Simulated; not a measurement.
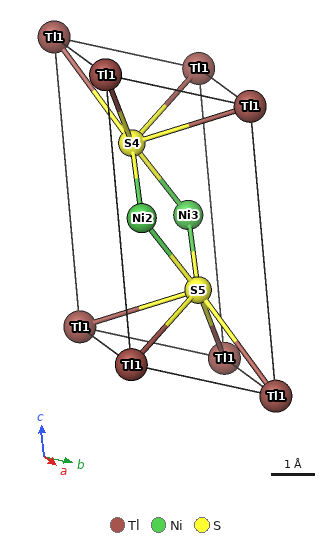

The input geometry (ball-and-stick view of the cell of the calculation, seen slightly off an axis; atoms are numbered from 1 in the order of the input).

## Single-point calculation, with input and output: TlNi2S2

System: TlNi2S2 (I4/mmm, 5 atoms in the cell).
Method: DFT PBE, scalar-relativistic, plane waves, PAW, spin-polarised.

The structure derives from an entry of the Crystallography Open Database. Figures and captions count atoms from 1; the log counts them from 0 in places.

### Input file
```yaml
crystal:
  lattice:
    - [0.0, -3.792, 0.0]
    - [3.792, 0.0, 0.0]
    - [-1.896, 1.896, 6.385]
  atoms:
    - { symbol: Tl, position: [0.0, 0.0, 0.0] }
    - { symbol: Ni, position: [0.75, 0.25, 0.5], spin: 2.0 }
    - { symbol: Ni, position: [0.25, 0.75, 0.5], spin: 2.0 }
    - { symbol: S, position: [0.36, 0.36, 0.72] }
    - { symbol: S, position: [0.64, 0.64, 0.28] }
magnetization:
  spin_polarized: true
basis:
  ecutwfc: 420
  fft_grid_basis: typed
kpoints:
  mp_grid: { grid: [8, 8, 8] }
hamiltonian:
  xc: pbe
  pseudopotentials: { kind: paw }
scf:
  occupations: { method: gaussian, width: 0.05 }
output:
  forces: true
  stress: true
  eigenvalues: true
  bader: true
  write_density: true
  volumetric_format: npy
  populations: true
  elf: true
```

Launched with:
```bash
dft run input.yaml --threads 2 --pin off --max-ram 4096MiB --backend cpu --events-out ev --progress --plain --runs-dir out
```

### What the program printed
```
Engine: dft, aarch64-unknown-linux-gnu
Pseudopotentials: kind: paw
Pseudopotential: Tl, paw, valence charge 13, recommended cutoff 420 eV (normal), Tl.paw
Pseudopotential: Ni, paw, valence charge 18, recommended cutoff 420 eV (normal), Ni.paw
Pseudopotential: S, paw, valence charge 6, recommended cutoff 420 eV (normal), S.paw
Functional definition: PBE
  parameter kappa = 0.804
  parameter beta = 0.06672455060314922
  exchange = pbe_x(kappa = kappa, mu = beta*pi^2/3)
  correlation = pbe_c(beta = beta)
Crystal: 5 atoms, lattice volume = 91.812 Å³
Basis set: ecut = 420 eV, 1817 PW (Γ), exchange–correlation on 54×54×96 points (8 copies of the dense FFT grid, shifted against one another)
Bands: 39, of which v1, the nominal top of the filled ones, is band 31 counted from 1 (30 counted from 0)
Symmetry: 16 space group operations
Space group: I4/mmm (ITA 139), of the structure as read, at distance tolerance 4.5e-5 Å
Magnetic group: BNS 139.531 (UNI 1191), of the structure as read, at distance tolerance 4.5e-5 Å
k-points: 59 of 512
Non-local potential: Tl, projectors of the file, l = 0: 2, l = 1: 2, l = 2: 2, l = 3: 1
Non-local potential: Ni, projectors of the file, l = 0: 3, l = 1: 2, l = 2: 3, l = 3: 1
Non-local potential: S, projectors of the file, l = 0: 2, l = 1: 2, l = 2: 2
PAW form: soft (Blöchl's): semilocal exchange-correlation on the pseudo side does not see the compensation charge
PAW one-centre angular grid: Tl, 590 points (default); XC on 64 Gauss nodes
PAW one-centre angular grid: Ni, 590 points (default); XC on 64 Gauss nodes
PAW one-centre angular grid: S, 110 points (default); XC on 64 Gauss nodes
Initial density: superposition of atomic densities (chi_scale 0.1, normalization cell, long waves kept (reshape's long-wave potential 0.17 eV rms))
Starting moments: Σ|m| = 4 μB on 2 of 5 sites
Initial wavefunctions: pseudopotential atomic-orbital guess
Functional: x = pbe(κ = 0.804, μ = 0.2195149727645171), c = pbe(β = 0.06672455060314922)
iter 1 solved again at ethr=1.83e-3 eV; its pass at ethr=3.10e-3 eV (dr2=1.12e0 eV) is discarded
SCF iter   1: F=—  HF=-24926.597547 eV  |F-HF|=—  |Δ(HF+E_count)|=         —  Δρ=5.81e-2 (↑3.72e-2 ↓5.81e-2)  dr2=1.11e0  dr2_m=1.73e0  M=2.747 μB ∫|m|=2.797 μB  β_m=0.30  ethr=1.83e-3  ⟨swp⟩=1.0  Hψ=23498  notcnv=0
Mixer restart at iter 1: flushing history
preconditioner: auto → Kerker (q_TF=auto, 2.549 Å⁻¹)  [metal: Δε(μ)=0.004 eV  Ē_g=9.804 eV  σ=0.050 eV  W_gap=0.05  n_scr=32 (ndim 8)  ℏωp=26.0 eV  f_vac=0.000  D(μ)=4.92/eV (n_scr^D=50)]
spin=Collinear: Kerker preconditioning applied to the charge; magnetization (m = ρ↑ − ρ↓) channel mixes plain (no charge-response kernel on spin).
SCF iter   2: F=—  HF=-24927.447248 eV  |F-HF|=—  |Δ(HF+E_count)|=   8.50e-1  Δρ=4.85e-2 (↑2.93e-2 ↓4.85e-2)  dr2=6.91e-1  dr2_m=1.18e0  M=2.650 μB ∫|m|=2.703 μB  β_m=0.53  ethr=1.82e-3  ⟨swp⟩=2.0  Hψ=5571  notcnv=0
SCF iter   3: F=—  HF=-24929.010259 eV  |F-HF|=—  |Δ(HF+E_count)|=    1.56e0  Δρ=2.48e-2 (↑1.84e-2 ↓2.48e-2)  dr2=2.08e-1  dr2_m=3.77e-1  M=1.901 μB ∫|m|=1.985 μB  β_m=0.82  ethr=1.13e-3  ⟨swp⟩=3.0  Hψ=9560  notcnv=0  defer=103
SCF iter   4: F=—  HF=-24928.799920 eV  |F-HF|=—  |Δ(HF+E_count)|=         —  Δρ=1.11e-2 (↑1.08e-2 ↓1.11e-2)  dr2=2.27e-1  dr2_m=1.45e-2  M=0.994 μB ∫|m|=1.066 μB  β_m=0.82  ethr=3.42e-4  ⟨swp⟩=3.0  Hψ=9334  notcnv=0  defer=308
Mixer restart at iter 4: flushing history
SCF iter   5: F=—  HF=-24929.039286 eV  |F-HF|=—  |Δ(HF+E_count)|=   2.39e-1  Δρ=8.49e-3 (↑5.22e-3 ↓8.49e-3)  dr2=7.26e-2  dr2_m=3.79e-3  M=0.950 μB ∫|m|=0.994 μB  β_m=0.72  ethr=3.42e-4  ⟨swp⟩=2.9  Hψ=9546  notcnv=0  defer=313
SCF iter   6: F=—  HF=-24928.999495 eV  |F-HF|=—  |Δ(HF+E_count)|=   3.98e-2  Δρ=1.32e-2 (↑4.66e-3 ↓1.32e-2)  dr2=2.13e-1  dr2_m=1.65e-2  M=1.099 μB ∫|m|=1.140 μB  β_m=0.58  ethr=1.19e-4  ⟨swp⟩=2.8  Hψ=9612  notcnv=0  defer=294
SCF iter   7: F=—  HF=-24928.988869 eV  |F-HF|=—  |Δ(HF+E_count)|=   1.06e-2  Δρ=3.86e-3 (↑8.68e-4 ↓3.86e-3)  dr2=1.50e-2  dr2_m=4.04e-3  M=1.073 μB ∫|m|=1.109 μB  β_m=0.79  ethr=1.19e-4  ⟨swp⟩=2.1  Hψ=7245  notcnv=0  defer=291
SCF iter   8: F=—  HF=-24928.987501 eV  |F-HF|=—  |Δ(HF+E_count)|=   1.37e-3  Δρ=5.02e-4 (↑1.86e-4 ↓5.02e-4)  dr2=1.57e-4  dr2_m=4.73e-5  M=1.059 μB ∫|m|=1.094 μB  β_m=0.89  ethr=2.47e-5  ⟨swp⟩=1.9  Hψ=5781  notcnv=0  defer=287
SCF iter   9: F=—  HF=-24928.987619 eV  |F-HF|=—  |Δ(HF+E_count)|=   1.18e-4  Δρ=6.47e-4 (↑4.30e-4 ↓6.47e-4)  dr2=4.93e-5  dr2_m=2.36e-4  M=1.042 μB ∫|m|=1.077 μB  β_m=0.89  ethr=2.58e-7  ⟨swp⟩=2.1  Hψ=5958  notcnv=0  defer=287
SCF iter  10: F=-24928.987611 eV  HF=-24928.987610 eV  |F-HF|=2.21e-8  |Δ(HF+E_count)|=   8.74e-6  Δρ=7.67e-4 (↑7.67e-4 ↓4.37e-4)  dr2=1.15e-4  dr2_m=2.78e-4  M=1.010 μB ∫|m|=1.041 μB  β_m=0.89  ethr=8.08e-8  ⟨swp⟩=2.2  Hψ=8149  notcnv=0  defer=287
SCF iter  11: F=-24928.987641 eV  HF=-24928.987646 eV  |F-HF|=4.50e-6  |Δ(HF+E_count)|=   3.53e-5  Δρ=1.44e-4 (↑1.44e-4 ↓1.41e-4)  dr2=5.17e-6  dr2_m=1.62e-5  M=1.014 μB ∫|m|=1.046 μB  β_m=0.95  ethr=8.08e-8  ⟨swp⟩=2.0  Hψ=6461  notcnv=0  defer=287
SCF iter  12: F=-24928.987644 eV  HF=-24928.987644 eV  |F-HF|=4.75e-8  |Δ(HF+E_count)|=   1.81e-6  Δρ=3.43e-5 (↑2.77e-5 ↓3.43e-5)  dr2=9.33e-8  dr2_m=7.80e-7  M=1.018 μB ∫|m|=1.051 μB  β_m=0.97  ethr=8.47e-9  ⟨swp⟩=2.0  Hψ=7257  notcnv=0  defer=287
SCF iter  13: F=-24928.987644 eV  HF=-24928.987644 eV  |F-HF|=3.65e-8  |Δ(HF+E_count)|=   1.33e-7  Δρ=1.61e-5 (↑8.08e-6 ↓1.61e-5)  dr2=8.42e-8  dr2_m=1.18e-7  M=1.018 μB ∫|m|=1.050 μB  β_m=0.99  ethr=1.53e-10  ⟨swp⟩=2.5  Hψ=7990  notcnv=0  defer=287
SCF iter  14: F=-24928.987644 eV  HF=-24928.987644 eV  |F-HF|=1.14e-8  |Δ(HF+E_count)|=   1.79e-8  Δρ=6.94e-6 (↑3.07e-6 ↓6.94e-6)  dr2=1.64e-8  dr2_m=2.02e-8  M=1.017 μB ∫|m|=1.050 μB  β_m=0.99  ethr=1.38e-10  ⟨swp⟩=2.0  Hψ=6079  notcnv=0  defer=287
SCF iter  15: F=-24928.987644 eV  HF=-24928.987644 eV  |F-HF|=1.81e-9  |Δ(HF+E_count)|=  6.51e-10  Δρ=1.64e-6 (↑3.01e-7 ↓1.64e-6)  dr2=1.91e-9  dr2_m=6.71e-10  M=1.017 μB ∫|m|=1.049 μB  ethr=2.69e-11  ⟨swp⟩=7.4  Hψ=18818  notcnv=0
SCF 1 converged in 15 iterations: F = -24928.987644 eV  dr2 = 1.91e-9
  greatest PAW one-centre occupation: 1.001 electrons in one spin orbital (limit 2), on the Ni atom at site 2 (counted from 0), in its partial waves of l = 1
Initial density: read from a saved state, or passed on in memory by an earlier SCF of this step, an earlier step, the calling program or the single point that the run made first
Starting moments: Σ|m| = 4 μB on 2 of 5 sites; this step starts from the density that it was given
Initial wavefunctions: those read from a saved state, or passed on in memory by an earlier step or the calling program
iter 1 solved again at ethr=3.13e-12 eV; its pass at ethr=1.64e-6 eV (dr2=1.91e-9 eV) is discarded
SCF iter   1: F=—  HF=-24928.987644 eV  |F-HF|=—  |Δ(HF+E_count)|=         —  Δρ=1.64e-6 (↑3.02e-7 ↓1.64e-6)  dr2=1.91e-9  dr2_m=6.72e-10  M=1.017 μB ∫|m|=1.049 μB  ethr=3.13e-12  ⟨swp⟩=1.0  Hψ=21380  notcnv=0
preconditioner: auto → Kerker (q_TF=auto, 2.549 Å⁻¹)  [metal: Δε(μ)=0.006 eV  Ē_g=9.667 eV  σ=0.050 eV  W_gap=0.07  n_scr=32 (ndim 8)  ℏωp=26.0 eV  f_vac=0.000  D(μ)=6.64/eV (n_scr^D=62)]
spin=Collinear: Kerker preconditioning applied to the charge; magnetization (m = ρ↑ − ρ↓) channel mixes plain (no charge-response kernel on spin).
SCF iter   2: F=—  HF=-24929.044291 eV  |F-HF|=—  |Δ(HF+E_count)|=   5.66e-2  Δρ=2.53e-2 (↑3.96e-3 ↓2.53e-2)  dr2=6.71e-1  dr2_m=1.24e-1  M=1.370 μB ∫|m|=1.421 μB  ethr=1.64e-6  ⟨swp⟩=2.0  Hψ=22157  notcnv=0
SCF iter   3: F=—  HF=-24928.987214 eV  |F-HF|=—  |Δ(HF+E_count)|=   5.71e-2  Δρ=1.17e-3 (↑1.16e-3 ↓1.17e-3)  dr2=1.36e-3  dr2_m=8.69e-4  M=1.239 μB ∫|m|=1.281 μB  ethr=1.64e-6  ⟨swp⟩=1.4  Hψ=14391  notcnv=0
SCF iter   4: F=—  HF=-24928.987645 eV  |F-HF|=—  |Δ(HF+E_count)|=   4.31e-4  Δρ=1.27e-4 (↑3.11e-5 ↓1.27e-4)  dr2=2.00e-5  dr2_m=3.58e-6  M=1.014 μB ∫|m|=1.045 μB  ethr=1.64e-6  ⟨swp⟩=1.0  Hψ=10662  notcnv=0
an SCF towards Hund's moment on open shells that bore less, with the run's symmetry operations kept, reached no lower state that the run goes on to. This is no proof of a minimum
at 1 of the mixer's solves, the last at iteration 9, it left a direction of its history that read negative out of its fit and stepped the other way along it
SCF converged after 15 iterations
Magnetization: 1.0172 μB (31.0086 up, 29.9914 down)
Absolute magnetization: 1.0493 μB (∫|ρ↑−ρ↓|, with the PAW one-centre terms)
Spin contamination: 0.0056 ħ² per cell (⟨S²⟩ above its minimum at these occupations)
Per-site moments (μB) at R_I (Å): [(0.005478984188292168, 1.3293679451364282), (0.41130490675900294, 0.9733599925010078), (0.411304906759003, 0.9733599925010078), (0.06852932448665243, 0.973359992501008), (0.06852932448665222, 0.9733599925010078)]
Free energy (F): -24928.987644 eV
Harris-Foulkes:  -24928.987644 eV  (|F-HF|=1.81e-9)
Internal energy: -24928.979345 eV  (E = F + TS)
E sigma→0 (E₀):  -24928.983495 eV
Entropy (-TS):   -0.008299 eV (-1.660 meV/atom)
Fermi energy:    10.322997 eV
--- Per-component energies (eV) ---
  E_band       = -794.056760
  E_kinetic    = 1107.512042
  E_local      = -11948.585307  (includes V_loc(G=0)·N_el)
  E_nonlocal   = 1658.734919
  E_hartree    = 5134.457594
  E_xc         = -591.768069
  E_vxc        = -531.829448  (∫ρ·V_xc dr)
  E_paw        = -14632.569881  (= ΣΔE_a)
  E_vpaw       = -1348.810681  (= ΣTr[D̂ρ^β])
  E_aug_tail   = 0.001113  (compensation charges beyond the density's cutoff)
  E_ewald      = -5656.761754
  E_smearing   = -0.008299  (= −TS)
  E_closure    = -0.000000  (closes the sum)
  Σ components = -24928.987644   (vs F -24928.987644, Δ=0.00e0)
--- Forces (eV/Å), atoms counted from 1 ---
  atom   1  Tl     0.00000000     0.00000000     0.00000000
  atom   2  Ni     0.00000000     0.00000000     0.00000000
  atom   3  Ni     0.00000000     0.00000000    -0.00000000
  atom   4  S      0.00000000     0.00000000    -1.66352499
  atom   5  S      0.00000000     0.00000000     1.66352499
  max |Σ_I F_I| component: 5.92e-31 eV/Å
--- Stress (GPa, compression-positive) ---
       -4.256421       0.000000       0.000000
        0.000000      -4.256421       0.000000
        0.000000       0.000000      -4.542898
  P = ⅓ Tr σ = -4.3519 GPa (-43.519 kbar)
--- Band table (eV; the first three rows and the last of 118) ---
  k-point 0 ↑: bands = ["-92.9600", "-92.9520", "-53.3835", "-53.3821", "-53.3821", "-53.3742", "-53.3359", "-53.3359", "-4.0005", "-2.9757", "-0.9349", "-0.8406", "-0.7286", "-0.7286", "-0.6718", "3.0414", "5.7093", "5.9800", "5.9800", "6.5156", "6.7636", "6.7636", "7.3947", "8.6726", "8.6812", "9.2656", "9.3803", "9.3803", "9.7061", "10.3872", "10.4471", "10.4471", "12.3413", "14.8177", "14.9327", "15.2997", "16.1809", "16.1809", "17.2024"]
  k-point 1 ↑: bands = ["-92.9600", "-92.9520", "-53.3835", "-53.3821", "-53.3821", "-53.3741", "-53.3359", "-53.3359", "-3.9750", "-3.0156", "-0.9350", "-0.8379", "-0.7287", "-0.7287", "-0.6718", "3.0868", "5.5728", "5.9977", "5.9977", "6.6748", "6.7372", "6.7372", "7.3946", "8.6815", "8.6937", "9.2656", "9.3591", "9.3591", "9.7061", "10.3192", "10.5071", "10.5071", "12.1967", "14.8880", "14.9525", "15.3726", "15.8937", "15.8937", "17.5259"]
  k-point 2 ↑: bands = ["-92.9600", "-92.9520", "-53.3835", "-53.3821", "-53.3821", "-53.3741", "-53.3359", "-53.3359", "-3.9037", "-3.1205", "-0.9352", "-0.8319", "-0.7288", "-0.7288", "-0.6718", "3.2036", "5.3269", "6.0459", "6.0459", "6.6682", "6.6682", "6.9747", "7.3944", "8.6822", "8.7530", "9.2657", "9.3150", "9.3150", "9.7061", "10.1454", "10.6483", "10.6483", "11.9017", "14.8149", "15.1086", "15.4452", "15.4452", "15.5168", "17.4757"]
  k-point 58 ↓: bands = ["-92.4589", "-92.4589", "-52.9273", "-52.9273", "-52.8874", "-52.8874", "-52.8306", "-52.8306", "-2.8705", "-2.5956", "-0.8401", "-0.8401", "-0.7030", "-0.6819", "-0.5760", "4.4765", "4.4765", "5.8155", "6.0902", "6.0902", "6.4039", "7.1884", "8.1769", "8.2572", "8.2572", "8.8121", "9.1579", "9.1579", "9.3299", "9.3303", "10.2403", "10.2403", "12.4212", "12.4212", "12.8083", "16.0337", "16.9899", "17.0097", "17.0097"]
--- Löwdin populations: 5 sites ---
  site symbol       q [e]    m [muB]
     0     Tl     12.9582    -0.0013
     1     Ni     17.4161     0.3895
     2     Ni     17.4161     0.3895
     3      S      6.3430     0.1257
     4      S      6.3430     0.1257
  spilling = 0.008584 (of n_electrons = 61.000000)
--- Bader charges: 5 sites ---
  site symbol  charge [e]  shift [e]    m [muB]
     0     Tl      0.5792     0.0000     0.0078
     1     Ni      0.4356     0.0029     0.4119
     2     Ni      0.4356     0.0029     0.4119
     3      S     -0.7252     0.0029     0.0928
     4      S     -0.7252     0.0029     0.0928
  estimated error of the sums over rays = 3.9e-4 e
```

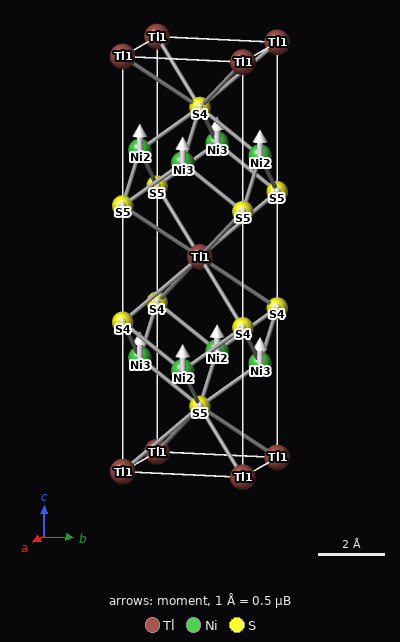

Magnetic moments of the sites as white arrows (ball-and-stick view of the cell 2 times as large as that of the calculation, set on its symmetry axes, seen slightly off an axis; atoms are numbered from 1 in the order of the input); small moments hardly show. The run is collinear, so the axis drawn is arbitrary. Site moments: Ni2, Ni3 (0.41 μB); S4, S5 (0.07 μB). They are counted near the atoms and needn't add up to the moment of the cell.

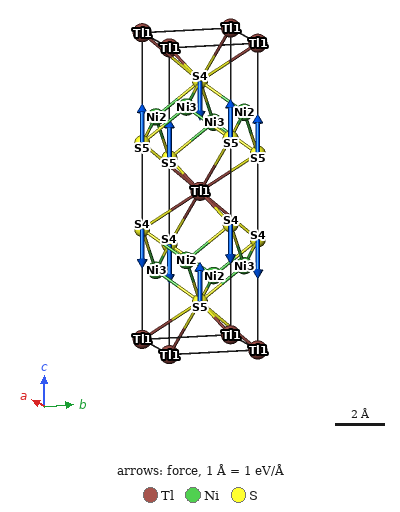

Forces on the atoms as blue arrows (ball-and-stick view of the cell 2 times as large as that of the calculation, set on its symmetry axes, seen at an oblique angle; atoms are numbered from 1 in the order of the input). The largest act on S4, S5 (1.66 eV/Å). The geometry is not a stationary point of this energy.

### Key numbers

| quantity | value |
| --- | --- |
| outcome | converged |
| space group (tolerance 0.01 Å) | I4/mmm (139) |
| electrons treated | 61 |
| free energy | −24928.9876 eV |
| Fermi energy | 10.323 eV |
| gap on the k-point mesh | none (metallic) |
| net moment of the cell | 1.02 μB |
| integrated absolute moment | 1.05 μB |
| pressure | −4.35 GPa |
| largest force (length of the vector) | 1.664 eV/Å |
| hardware | 2 threads of Arm Neoverse N1, 98 GiB of memory available, shared host |
| wall time | 2.9 min (CPU time 5.7 min) |
| peak memory | 1.2 GiB |

### Remarks

Spin–orbit coupling is left out, which matters for Tl.
